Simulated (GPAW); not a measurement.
# Ti K edge of the forms of NaTiS2

How far does the Ti K near-edge structure depend on which form of NaTiS2 is probed?

Each spectrum comes from a core-hole supercell calculation (GPAW, LDA, excited-electron core hole (neutral cell), supercells with 6.1 to 6.7 Å between holes, Gaussian full width 0.94 eV up to 4 eV, rising linearly to 3.5 eV at 25 eV). Logs are left out.

## Step 1: The absorbers

| crystal | absorber's surroundings | own zero (eV) | rising edge (eV) | first and strongest maxima up to 30 eV above its own zero, eV (height) |
| --- | --- | --- | --- | --- |
| NaTiS2 (R3m) | 6 S at 2.48 Å (octahedral, site symmetry 3m) | 4947.8 | 4953.0 | 8.2 eV (1.95), 18.6 eV (1.42) and 27.7 eV (1.33) |
| NaTiS2 (P-3m1) | 6 S at 2.50 Å (octahedral, site symmetry -3m) | 4947.9 | 4952.1 | 0.9 eV (0.13), 8.3 eV (2.03), 16.9 eV (1.27), 22.1 eV (1.41) and 27.6 eV (1.21) |

Volume per atom: 18.14 Å³ (R3m) and 18.41 Å³ (P-3m1).

The rising edge is the photon energy at which the scaled intensity last rises through 0.6 before the main maximum (total-energy differences, less 22.7 eV, the free-atom term for the hole's spin); it carries a common error. In the free atom LDA prices this hole about 13 eV below PBE, which is itself good to a few eV.

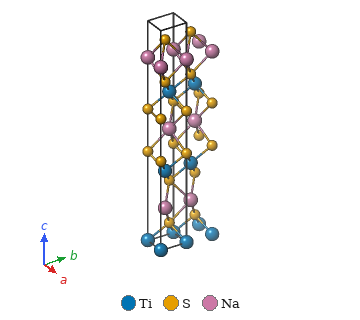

NaTiS2 (R3m) (titanium blue, sulfur orange, sodium pink). Bonds to atoms that aren't drawn are left out. 1×2×1 conventional cells are drawn. Some periodic images of atoms are drawn too.

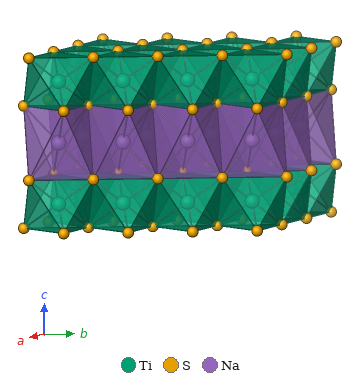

NaTiS2 (P-3m1) (titanium teal, sulfur orange, sodium purple). 2×3×1 cells are drawn. Some periodic images of atoms are drawn too.

## Step 2: The spectra

Energy from 4947.8 eV, the lowest zero; each curve has a mean of 1 over its first 20 eV:

```csv
E (eV),NaTiS2 R3m,NaTiS2 P-3m1
-2.0,0.00,0.00
-0.5,0.01,0.00
1.0,0.09,0.13
2.5,0.11,0.06
4.0,0.42,0.44
5.5,0.89,0.92
7.0,1.45,1.21
8.5,1.93,2.01
10.0,1.25,1.31
11.5,0.90,1.11
13.0,1.04,1.09
14.5,1.10,1.13
16.0,1.25,1.25
17.5,1.35,1.26
19.0,1.41,1.18
20.5,1.27,1.28
22.0,1.13,1.41
23.5,1.06,1.32
25.0,1.07,1.18
26.5,1.25,1.18
28.0,1.32,1.20
29.5,1.19,1.09
31.0,1.02,0.90
```

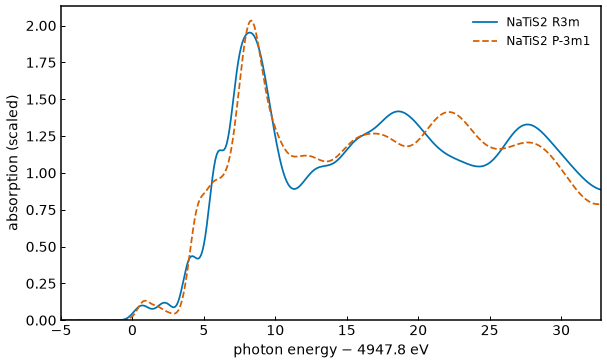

The Ti K edges.

## Step 3: Reading

After the best relative shift (up to 4 eV allowed) the shapes differ by 13 % r.m.s. (of the curve's own r.m.s. level). Between 0 and 30 eV on the axis shown, they part most near 4.8 eV, where NaTiS2 (P-3m1) is higher by 0.4. The rising edges span 1.0 eV, lowest for NaTiS2 (P-3m1). The computed edges of the forms differ. How much of a difference is left by the finite cells wasn't tested for these crystals. For NaTiS2 (R3m): a K edge sees empty p states. The first eV above the zero hold little dipole weight, as the lowest empty bands are of d character; the main edge, of 4p character, rises through 0.6 near 5 eV above the zero. For NaTiS2 (P-3m1): a K edge sees empty p states. The first eV above the zero hold little dipole weight, as the lowest empty bands are of d character; the main edge, of 4p character, rises through 0.6 near 4 eV above the zero.

Quadrupole 1s→3d transitions, which feed the pre-edge, are not in the dipole spectrum. Lifetime broadening is put in by hand, and intensities beyond about 20 eV depend on it. Meshes are coarse enough for small ripples in NaTiS2 (R3m) and NaTiS2 (P-3m1). An odd electron count makes a spin-paired run metallic (right for a metal, not for a magnetic or distorted insulator) in NaTiS2 (R3m) and NaTiS2 (P-3m1). Some cells keep the holes under 6.5 Å apart, so shapes are probably not fully converged. The structures are entries of the Materials Project (computed), used as given.

Measured cost of this study's runs, whether or not they are used above (GPAW, LDA, NaTiS2, cutoff 500 eV), on shared hosts:

| run | atoms | k-mesh | spectrum's k-mesh | empty bands | core hole | hardware | wall time |
| --- | --- | --- | --- | --- | --- | --- | --- |
| SCF | 4 | 8×8×4 | – | – | – | 4 MPI ranks of Arm Neoverse V2 | 22 s |
| SCF | 16 | 4×4×4 | – | – | – | 4 MPI ranks of Arm Neoverse V2 | 2.8 min |
| core-level spectrum | 16 | 4×4×4 | 4×4×4 | 198 | XCH | 4 MPI ranks of Arm Neoverse V2 | 12 min |
| SCF | 4 | 8×8×8 | – | – | – | 4 MPI ranks of Intel Xeon Platinum 8488C (Sapphire Rapids) | 64 s |
| SCF | 12 | 4×4×3 | – | – | – | 4 MPI ranks of Intel Xeon Platinum 8488C (Sapphire Rapids) | 39 s |
| core-level spectrum | 12 | 4×4×3 | 4×4×3 | 147 | XCH | 4 MPI ranks of Intel Xeon Platinum 8488C (Sapphire Rapids) | 2.3 min |

[Logs are printed without paths, hosts, clocks, repeated set-up lines and the standing remarks that a program may print on its own settings, such as how far it seeks lower states.]

[Hosts, paths, dates, database ids (printed as entryN), source tags and the programs' standing remarks are cut or masked in the printed files.]
